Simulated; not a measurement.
# How volume shifts the phonons of LuP

LuP (space group Fm3̄m, No. 225); a = 5.391 Å. Phonons computed with LDA in the unnamed code at this volume V and at 0.97 and 1.03 V.

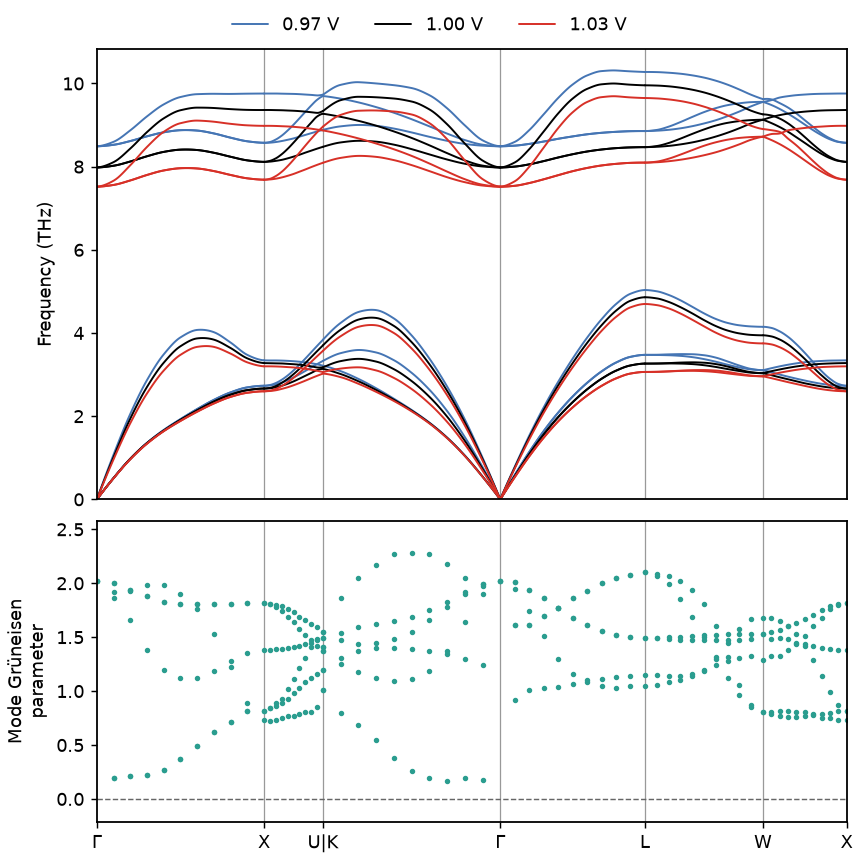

From 97 to 103 % of the volume the highest frequency goes from 10.31 THz to 9.69 THz. Every branch softens as the crystal expands. The lower panel gives the mode Grüneisen parameters, −d ln ω / d ln V, one dot for each branch and wavevector. Their median on this path is 1.47.

Whether LuP takes this structure at room conditions isn't tested here.

Wall times in the study that this comes from, which may hold more runs than are used here (unnamed code, LDA, LuP, 2 atoms, cutoff 420 eV), all on 4 threads of Arm Neoverse N1, shared host:

| run | k-mesh | q-mesh | runs | wall time |
| --- | --- | --- | --- | --- |
| SCF | 6×6×6 | – | 1 | 1.1 s |
| cell relaxation | 12×12×12 | – | 2 | 4.7 to 17 s each |
| DFPT phonons | 12×12×12 | – | 1 | 20 s |
| DFPT phonons | 12×12×12 | 4×4×4 | 3 | 10 to 11 min each |
| SCF | 12×12×12 | – | 2 | 2.5 to 3.1 s each |
